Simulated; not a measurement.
# ZnS (F-43m): Ge_Zn, q = 0

One charge state (0) of a substitutional impurity in ZnS (F-43m), run in a cell of 54 host atoms with 1 Zn taken out and 1 Ge put in.

Calculated with an electronic-structure code; plane-wave PAW DFT, r2SCAN; relaxation and single points of a defect supercell.

### Step 1. Starting point

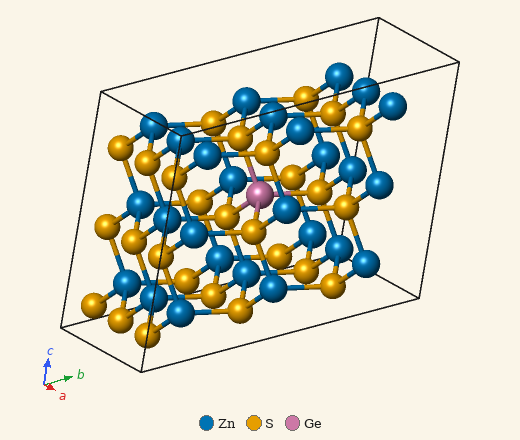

Start, viewed slightly off an axis; zinc blue, sulfur orange, germanium pink.

The cell holds 54 atoms: 26 Zn, 27 S and 1 Ge. Its edges and angles: a = 11.435 Å, b = 11.435 Å, c = 11.435 Å, α = 60.0°, β = 60.0°, γ = 60.0°. It derives from ZnS (space group F-43m). Nearest the centre at fractional (0.667, 0.333, 0.667): Ge47 at 0.00 Å, S22 at 2.33 Å, S40 at 2.33 Å, S24 at 2.33 Å, S28 at 2.33 Å, Zn11 at 3.81 Å, Zn51 at 3.81 Å, Zn43 at 3.81 Å.

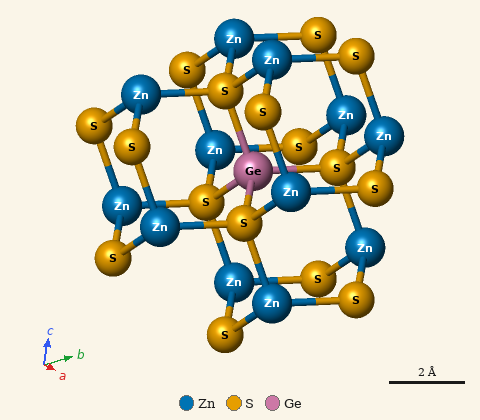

The atoms within 5 Å of the centre.

Structure file:

```xyz
54
Lattice="0.0000 8.0855 8.0855 8.0855 0.0000 8.0855 8.0855 8.0855 0.0000" Properties=species:S:1:pos:R:3 pbc="T T T"
Zn    0.0000    0.0000    0.0000
S     4.0427    4.0427    4.0427
Zn    2.6952    2.6952    0.0000
S     6.7379    6.7379    4.0427
Zn    5.3903    5.3903    0.0000
S     9.4331    9.4331    4.0427
Zn    2.6952    0.0000    2.6952
S     6.7379    4.0427    6.7379
Zn    5.3903    2.6952    2.6952
S     9.4331    6.7379    6.7379
Zn    8.0855    5.3903    2.6952
S    12.1282    9.4331    6.7379
Zn    5.3903    0.0000    5.3903
S     9.4331    4.0427    9.4331
Zn    8.0855    2.6952    5.3903
S    12.1282    6.7379    9.4331
Zn   10.7806    5.3903    5.3903
S    14.8234    9.4331    9.4331
Zn    0.0000    2.6952    2.6952
S     4.0427    6.7379    6.7379
Zn    2.6952    5.3903    2.6952
S     6.7379    9.4331    6.7379
Zn    5.3903    8.0855    2.6952
S     9.4331   12.1282    6.7379
Zn    2.6952    2.6952    5.3903
S     6.7379    6.7379    9.4331
Zn    5.3903    5.3903    5.3903
S     9.4331    9.4331    9.4331
Zn    8.0855    8.0855    5.3903
S    12.1282   12.1282    9.4331
Zn    5.3903    2.6952    8.0855
S     9.4331    6.7379   12.1282
Zn    8.0855    5.3903    8.0855
S    12.1282    9.4331   12.1282
Zn   10.7806    8.0855    8.0855
S    14.8234   12.1282   12.1282
Zn    0.0000    5.3903    5.3903
S     4.0427    9.4331    9.4331
Zn    2.6952    8.0855    5.3903
S     6.7379   12.1282    9.4331
Zn    5.3903   10.7806    5.3903
S     9.4331   14.8234    9.4331
Zn    2.6952    5.3903    8.0855
S     6.7379    9.4331   12.1282
Zn    5.3903    8.0855    8.0855
S     9.4331   12.1282   12.1282
Ge    8.0855   10.7806    8.0855
S    12.1282   14.8234   12.1282
Zn    5.3903    5.3903   10.7806
S     9.4331    9.4331   14.8234
Zn    8.0855    8.0855   10.7806
S    12.1282   12.1282   14.8234
Zn   10.7806   10.7806   10.7806
S    14.8234   14.8234   14.8234
```

The host's dielectric constants go in as inputs: 6.09 for the electrons alone, 9.21 with the ions, computed on the host (DFPT, PBEsol, on the r2SCAN cell), and a cell off the functional's own equilibrium shifts the ionic part.

The cell's shortest repeat is 11.4 Å.

### Step 2. Geometry, r2SCAN

Each atom starts 0.05 Å or so off its site in a random direction: a symmetric start keeps its symmetry, and would miss off-centre moves and Jahn–Teller distortions. Forces are taken at one point at (¼, ¼, ¼).

Input file q0.relax/input.yaml:

```yaml
crystal:
  lattice:
    - [0.0, 2.69516123, 2.69516123]
    - [2.69516123, 0.0, 2.69516123]
    - [2.69516123, 2.69516123, 0.0]
  atoms:
    - { symbol: Zn, position: [0.0, 0.0, 0.0] }
    - { symbol: S, position: [0.75, 0.75, 0.75] }
  supercell: [3, 3, 3]
  defects: [{ substitution: { at: 46, symbol: Ge } }]
basis:
  ecutwfc: 500
  xc_grid: 2
hamiltonian:
  xc: r2scan
  pseudopotentials: { kind: paw, paw: { folder: soft_1 } }
kpoints:
  mp_grid: { grid: [1, 1, 1], shift: [0.25, 0.25, 0.25] }
scf:
  occupations: { method: fixed }
  max_iter: 100
output:
  forces: true
  charged_corrections: { epsilon: 6.09, static_epsilon: 9.21 }
relax:
  f_tol: 0.02
  max_steps: 80
  random_displacement: { amplitude: 0.05, seed: 1447 }
checkpoint:
  write: "../q0.relax.run"
  compress: false
  write_wavefunctions: true
  write_every: 100000
```

Run with:

```bash
$ dft run input.yaml --threads 4 --pin off --max-ram 15073MiB --backend cpu --events-out ev --progress --plain --runs-dir out
```

Numbers of over 12 decimals in the logs are rounded to 6 here.

The log of the run:

```text
[... repeated set-up lines and file paths are left out, and long positions are rounded to six places ...]
Engine: dft, aarch64-unknown-linux-gnu
Pseudopotentials: kind: paw
Pseudopotential: Zn, paw, valence charge 12, recommended cutoff 500 eV (meta_gga), soft_1/Zn.paw
Pseudopotential: S, paw, valence charge 6, recommended cutoff 500 eV (meta_gga), soft_1/S.paw
Pseudopotential: Ge, paw, valence charge 14, recommended cutoff 500 eV (meta_gga), soft_1/Ge.paw
Functional definition: r2SCAN
  parameter k0 = 0.174
  parameter k1 = 0.065
  parameter a1 = 4.9479
  exchange = r2scan_x(k0 = k0, k1 = k1, a1 = a1)
  correlation = r2scan_c
Crystal: 54 atoms, lattice volume = 1057.178 Å³
Basis set: ecut = 500 eV, 26813 PW (Γ), exchange–correlation on 180×180×180 points (8 copies of the dense FFT grid, shifted against one another)
Bands: 298, of which v1, the nominal top of the filled ones, is band 244 counted from 1 (243 counted from 0)
Symmetry: 1 space group operations
k-points: 1
Non-local potential: Zn, projectors of the file, l = 0: 2, l = 1: 2, l = 2: 3, l = 3: 1
Non-local potential: S, projectors of the file, l = 0: 2, l = 1: 2, l = 2: 1
Non-local potential: Ge, projectors of the file, l = 0: 2, l = 1: 2, l = 2: 3, l = 3: 1
PAW form: soft (Blöchl's): semilocal exchange-correlation on the pseudo side does not see the compensation charge
PAW frozen core: Zn, regenerated for the run's functional (the file was generated under x = pbe(κ = 0.804, μ = 0.219515), c = pbe(β = 0.066725))
PAW frozen core: S, regenerated for the run's functional (the file was generated under x = pbe(κ = 0.804, μ = 0.219515), c = pbe(β = 0.066725))
PAW frozen core: Ge, regenerated for the run's functional (the file was generated under x = pbe(κ = 0.804, μ = 0.219515), c = pbe(β = 0.066725))
PAW one-centre angular grid: Zn, 590 points (default); XC on 160 Gauss nodes
PAW one-centre angular grid: S, 302 points (default); XC on 160 Gauss nodes
PAW one-centre angular grid: Ge, 590 points (default); XC on 160 Gauss nodes
Initial density: superposition of atomic densities (chi_scale 0.1, normalization cell, long waves kept (reshape's long-wave potential 0.13 eV rms))
Initial wavefunctions: pseudopotential atomic-orbital guess
Functional: x = r2scan, c = r2scan; τ floored in thin density (d = 2e-4 eV/Å³)
SCF iter   1: F=—  HF=-115275.623832 eV  |F-HF|=—  |Δ(HF+E_count)|=         —  Δρ=5.37e-2  dr2=1.79e1  dr2_τ=4.22e-1  ethr=3.10e-3  ⟨swp⟩=5.0  Hψ=1087  notcnv=0  defer=49
preconditioner: auto → Resta (q_TF=auto, 2.398 Å⁻¹)  ε∞=5.4  [insulator: Δε(μ)=0.889 eV  Ē_g=11.870 eV  n_scr=258 (ndim 8)  ℏωp=25.0 eV  f_vac=0.000  ε∞_Penn≈5.4]
SCF iter   2: F=—  HF=-115273.624923 eV  |F-HF|=—  |Δ(HF+E_count)|=    2.00e0  Δρ=1.86e-2  dr2=3.23e0  dr2_τ=4.40e-2  ethr=3.10e-3  ⟨swp⟩=2.0  Hψ=542  notcnv=0  defer=49
SCF iter   3: F=—  HF=-115273.759898 eV  |F-HF|=—  |Δ(HF+E_count)|=   1.35e-1  Δρ=1.31e-2  dr2=1.25e0  dr2_τ=1.35e-2  ethr=6.62e-4  ⟨swp⟩=3.0  Hψ=466  notcnv=0  defer=51
SCF iter   4: F=—  HF=-115273.683976 eV  |F-HF|=—  |Δ(HF+E_count)|=   7.59e-2  Δρ=3.84e-3  dr2=1.02e-1  dr2_τ=1.30e-3  ethr=2.57e-4  ⟨swp⟩=2.0  Hψ=540  notcnv=0  defer=51
SCF iter   5: F=—  HF=-115273.707062 eV  |F-HF|=—  |Δ(HF+E_count)|=   2.31e-2  Δρ=8.41e-4  dr2=5.27e-3  dr2_τ=4.18e-4  ethr=2.10e-5  ⟨swp⟩=2.0  Hψ=463  notcnv=0  defer=52
SCF iter   6: F=—  HF=-115273.708808 eV  |F-HF|=—  |Δ(HF+E_count)|=   1.75e-3  Δρ=4.36e-4  dr2=1.23e-3  dr2_τ=1.52e-5  ethr=1.08e-6  ⟨swp⟩=2.0  Hψ=495  notcnv=0  defer=52
SCF iter   7: F=—  HF=-115273.709264 eV  |F-HF|=—  |Δ(HF+E_count)|=   4.56e-4  Δρ=3.00e-4  dr2=5.65e-4  dr2_τ=5.84e-6  ethr=2.51e-7  ⟨swp⟩=2.0  Hψ=493  notcnv=0  defer=52
SCF iter   8: F=—  HF=-115273.709078 eV  |F-HF|=—  |Δ(HF+E_count)|=   1.86e-4  Δρ=7.64e-5  dr2=2.43e-5  dr2_τ=8.69e-7  ethr=1.16e-7  ⟨swp⟩=2.0  Hψ=461  notcnv=0  defer=52
SCF iter   9: F=-115273.709104 eV  HF=-115273.709105 eV  |F-HF|=1.05e-6  |Δ(HF+E_count)|=   2.74e-5  Δρ=2.58e-5  dr2=3.34e-6  dr2_τ=8.50e-8  ethr=2.05e-9  ⟨swp⟩=5.0  Hψ=1192  notcnv=0
SCF 1 converged in 9 iterations: F = -115273.709104 eV  dr2 = 3.34e-6
  greatest PAW one-centre occupation: 0.998 electrons in one spin orbital (limit 2), on the Ge atom at site 46 (counted from 0), in its partial waves of l = 2
relax step   1: F+E_penalty+E_count = -115273.70910435 eV  Δ(F+E_penalty+E_count) = +0.000e0 eV  max|allowed force component| = 1.732e0 eV/Å  Δτ_max = 0.0000 Å  (9 SCF iters, dr2 threshold 1.00e-5 eV, accepted)
[... the SCF cycles and remarks between the steps are left out from here to the last step ...]
relax step   2: F+E_penalty+E_count = -115274.82553754 eV  Δ(F+E_penalty+E_count) = -1.116e0 eV  max|allowed force component| = 7.743e-1 eV/Å  Δτ_max = 0.1479 Å  (6 SCF iters, dr2 threshold 1.00e-4 eV, accepted)
relax step   3: F+E_penalty+E_count = -115275.11230444 eV  Δ(F+E_penalty+E_count) = -2.868e-1 eV  max|allowed force component| = 1.895e-1 eV/Å  Δτ_max = 0.2000 Å  (6 SCF iters, dr2 threshold 3.75e-5 eV, accepted)
relax step   4: F+E_penalty+E_count = -115275.15343309 eV  Δ(F+E_penalty+E_count) = -4.113e-2 eV  max|allowed force component| = 5.135e-2 eV/Å  Δτ_max = 0.0787 Å  (7 SCF iters, dr2 threshold 2.24e-6 eV, accepted)
relax step   5: F+E_penalty+E_count = -115275.15359036 eV  Δ(F+E_penalty+E_count) = -1.573e-4 eV  max|allowed force component| = 5.253e-2 eV/Å  Δτ_max = 0.0314 Å  (8 SCF iters, accepted)
relax step   6: F+E_penalty+E_count = -115275.15559907 eV  Δ(F+E_penalty+E_count) = -2.009e-3 eV  max|allowed force component| = 3.667e-2 eV/Å  Δτ_max = 0.0277 Å  (7 SCF iters, accepted)
relax step   7: F+E_penalty+E_count = -115275.15602742 eV  Δ(F+E_penalty+E_count) = -4.284e-4 eV  max|allowed force component| = 3.136e-3 eV/Å  Δτ_max = 0.0112 Å  (5 SCF iters, dr2 threshold 6.55e-7 eV, accepted)
iter 1 solved again at ethr=7.41e-11 eV; its pass at ethr=3.10e-3 eV (dr2=3.62e-7 eV) is discarded
SCF iter   1: F=—  HF=-115275.156027 eV  |F-HF|=—  |Δ(HF+E_count)|=         —  Δρ=6.31e-6  dr2=3.62e-7  dr2_τ=5.85e-9  ethr=7.41e-11  ⟨swp⟩=1.0  Hψ=758  notcnv=0  defer=50
SCF iter   2: F=—  HF=-115275.156028 eV  |F-HF|=—  |Δ(HF+E_count)|=   3.41e-8  Δρ=3.32e-6  dr2=1.49e-7  dr2_τ=2.32e-9  ethr=7.41e-11  ⟨swp⟩=2.0  Hψ=461  notcnv=0  defer=50
SCF iter   3: F=-115275.156028 eV  HF=-115275.156028 eV  |F-HF|=1.31e-8  |Δ(HF+E_count)|=   3.67e-8  Δρ=2.15e-6  dr2=6.73e-8  dr2_τ=7.88e-10  ethr=2.05e-11  ⟨swp⟩=4.0  Hψ=999  notcnv=0
SCF 8 converged in 3 iterations: F = -115275.156028 eV  dr2 = 6.73e-8
relax step   8: F+E_penalty+E_count = -115275.15602757 eV  Δ(F+E_penalty+E_count) = -1.482e-7 eV  max|allowed force component| = 3.151e-3 eV/Å  Δτ_max = 0.0000 Å  (3 SCF iters, accepted)
NSCF: frozen V_eff on 1 k-points
the band table was solved once a step of the walk had ended and its energy, with any forces and stress, was formed, with the checks that follow a solve (1320 applications of the Hamiltonian). They found nothing against the state; [...]
iter 1 solved again at ethr=1.38e-11 eV; its pass at ethr=3.10e-3 eV (dr2=6.73e-8 eV) is discarded
SCF iter   1: F=—  HF=-115275.156028 eV  |F-HF|=—  |Δ(HF+E_count)|=         —  Δρ=2.16e-6  dr2=6.73e-8  dr2_τ=7.88e-10  ethr=1.38e-11  ⟨swp⟩=1.0  Hψ=828  notcnv=0
SCF iter   2: F=-115275.156028 eV  HF=-115275.156028 eV  |F-HF|=7.20e-9  |Δ(HF+E_count)|=   1.49e-8  Δρ=1.38e-6  dr2=3.35e-8  dr2_τ=3.51e-10  ethr=1.38e-11  ⟨swp⟩=3.0  Hψ=783  notcnv=0
SCF 9 converged in 2 iterations: F = -115275.156028 eV  dr2 = 3.35e-8
NSCF: frozen V_eff on 1 k-points
the band table was solved once a step of the walk had ended and its energy, with any forces and stress, was formed, with the checks that follow a solve (906 applications of the Hamiltonian). They found nothing against the state; [...]
SCF converged after 2 iterations
Free energy (F): -115275.156028 eV
Harris-Foulkes:  -115275.156028 eV  (|F-HF|=7.20e-9)
Internal energy: -115275.156028 eV  (E = F + TS)
E sigma→0 (E₀):  -115275.156028 eV
Fermi energy:    6.635076 eV
--- Per-component energies (eV) ---
  E_band       = -187.084697
  E_kinetic    = 6760.030265
  E_local      = -61411.511241  (includes V_loc(G=0)·N_el)
  E_nonlocal   = 22627.595843
  E_hartree    = 23686.804901
  E_xc         = -4157.390270
  E_vxc        = -3816.540818  (∫ρ·V_xc dr)
  E_paw        = -68503.109155  (= ΣΔE_a)
  E_vpaw       = -11905.729161  (= ΣTr[D̂ρ^β])
  E_aug_tail   = 0.001820  (compensation charges beyond the density's cutoff)
  E_vtau       = 185.459687  (kinetic-family band-sum trace: ∫τ·v_τ [+ j·A + Jᵃ·Aᵃ] dr)
  E_ewald      = -34268.780690
  E_core_change = -8.797500  (= ΣΔE_core)
  E_smearing   = -0.000000  (= −TS)
  E_closure    = 0.000000  (closes the sum)
  Σ components = -115275.156028   (vs F -115275.156028, Δ=0.00e0)
--- Forces (eV/Å), atoms counted from 1 ---
  atom   1  Zn    -0.00051939    -0.00007741    -0.00044411
  atom   2  S      0.00042305     0.00042315     0.00022577
  [... 8 atoms left out ...]
  atom  11  Zn    -0.00090425    -0.00062645     0.00041851
  [... 10 atoms left out ...]
  atom  22  S      0.00026525     0.00076634     0.00064249
  [... 1 atom left out ...]
  atom  24  S     -0.00291718    -0.00083821    -0.00217028
  atom  25  Zn    -0.00120646    -0.00042751    -0.00028395
  [... 2 atoms left out ...]
  atom  28  S     -0.00314381    -0.00094569    -0.00112573
  [... 6 atoms left out ...]
  atom  35  Zn    -0.00110423    -0.00040311    -0.00028780
  [... 4 atoms left out ...]
  atom  40  S     -0.00207468    -0.00153140    -0.00199748
  [... 2 atoms left out ...]
  atom  43  Zn    -0.00003435    -0.00083011    -0.00113713
  [... 3 atoms left out ...]
  atom  47  Ge     0.00000799    -0.00169431     0.00027784
  [... 5 atoms left out ...]
  atom  53  Zn     0.00032819    -0.00145253     0.00047934
  [... 1 atom left out ...]
  max |Σ_I F_I| component: 6.05e-4 eV/Å
--- Band table (eV) ---
  k-point 0: bands = ["-18.4170", "-18.4170", "-18.4147", "-18.3989", [... 290 left out ...] "12.8012", "12.8013", "12.8345", "12.9819"]
--- Relaxed structure (8 steps of the walk, 8 accepted, 0 SCFs on fresh bases) ---
  F+E_penalty+E_count = -115275.15602757 eV   max|allowed force component| = 3.151e-3 eV/Å
  atoms:
    - { symbol: Zn, position: [-0.001539, -0.001692, -0.001414] }
    - { symbol: S, position: [0.251463, 0.249476, 0.251588] }
    [... 8 atoms left out ...]
    - { symbol: Zn, position: [0.006171, 0.330219, 0.663232] }
    [... 10 atoms left out ...]
    - { symbol: S, position: [0.588392, 0.255505, 0.588499] }
    [... 1 atom left out ...]
    - { symbol: S, position: [0.569609, 0.236789, 0.945962] }
    - { symbol: Zn, position: [0.324939, 0.332501, 0.004927] }
    [... 2 atoms left out ...]
    - { symbol: S, position: [0.569625, 0.612903, 0.569799] }
    [... 6 atoms left out ...]
    - { symbol: Zn, position: [0.324947, 0.671918, 0.665494] }
    [... 4 atoms left out ...]
    - { symbol: S, position: [0.945841, 0.236752, 0.569742] }
    [... 2 atoms left out ...]
    - { symbol: Zn, position: [0.663114, 0.330243, 0.006294] }
    [... 3 atoms left out ...]
    - { symbol: Ge, position: [0.677661, 0.344717, 0.677788] }
    [... 5 atoms left out ...]
    - { symbol: Zn, position: [0.663118, 0.673241, 0.663257] }
    [... 1 atom left out ...]
```

Run time: 3.1 min. Hardware: 4 threads of Arm Neoverse V2, shared host; peak memory 2.9 GiB.

Relaxation path:

```csv
step,energy less that of the first step (eV),largest force component (eV/Å)
1,0.0000,1.7316
2,-1.1164,0.7743
3,-1.4032,0.1895
4,-1.4443,0.0514
5,-1.4445,0.0525
6,-1.4465,0.0367
7,-1.4469,0.0031
8,-1.4469,0.0032
```

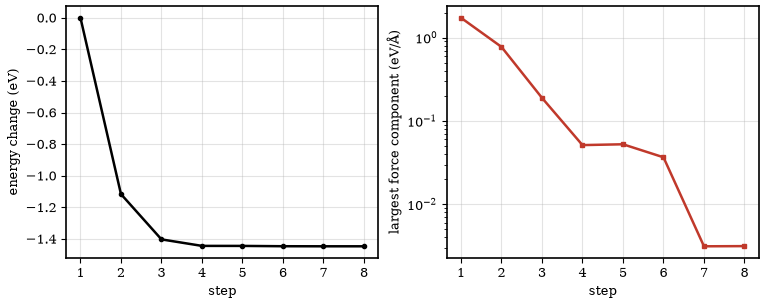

Energy and largest force along the relaxation.

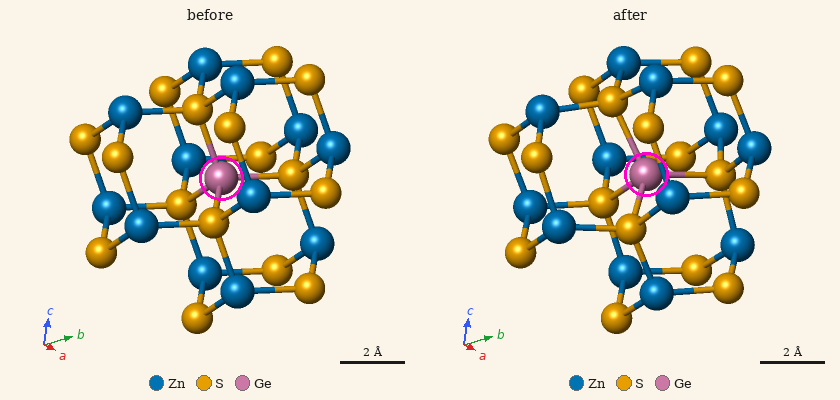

Before and after: the atoms that start within 5 Å of the centre. Ge47, which moves most, is ringed if it is among them.

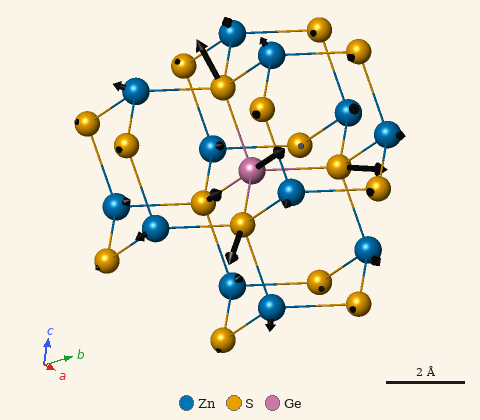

Displacements in the relaxation from the typed sites near the centre, exaggerated, the mean shift taken out; the longest in the cell stands for 0.32 Å.

The atoms that moved most (Å, from the sites as typed, ahead of the random displacement, the mean shift of all atoms taken out):

```csv
atom,dx,dy,dz,length
Ge47,0.183,0.184,0.183,0.318
S40,-0.216,0.131,0.131,0.284
S24,0.131,0.131,-0.216,0.284
S28,0.131,-0.215,0.130,0.284
S22,0.087,0.088,0.088,0.152
Zn5,-0.073,0.034,-0.023,0.083
Zn25,0.034,-0.023,-0.072,0.083
Zn9,-0.072,-0.023,0.034,0.083
```

The largest force component ends at 0.0032 eV/Å, within the tolerance of 0.02 eV/Å. The energy fell by 1.45 eV, counted from the randomly displaced start.

Neighbours of Ge47 at the end:

```csv
atom,distance (Å)
S22,2.500
S24,2.531
S40,2.531
S28,2.531
Zn11,3.598
Zn53,3.598
Zn43,3.598
Zn37,3.902
Zn5,3.903
Zn9,3.903
Zn25,3.903
Zn51,3.903
Zn35,3.903
```

(Continued in part 2 of 2.)

[Logs are printed without paths, hosts, clocks, repeated set-up lines and the standing remarks that a program may print on its own settings, such as how far it seeks lower states.]

[Hosts, paths, dates, database ids (printed as entryN), source tags and the programs' standing remarks are cut or masked in the printed files.]

[A defect's name tells the site on which it was built; relaxed atoms can leave that site.]

[For some hosts the program warned that the k-mesh of the response run may be too coarse for force constants and the static dielectric constant; such warnings are not shown here.]
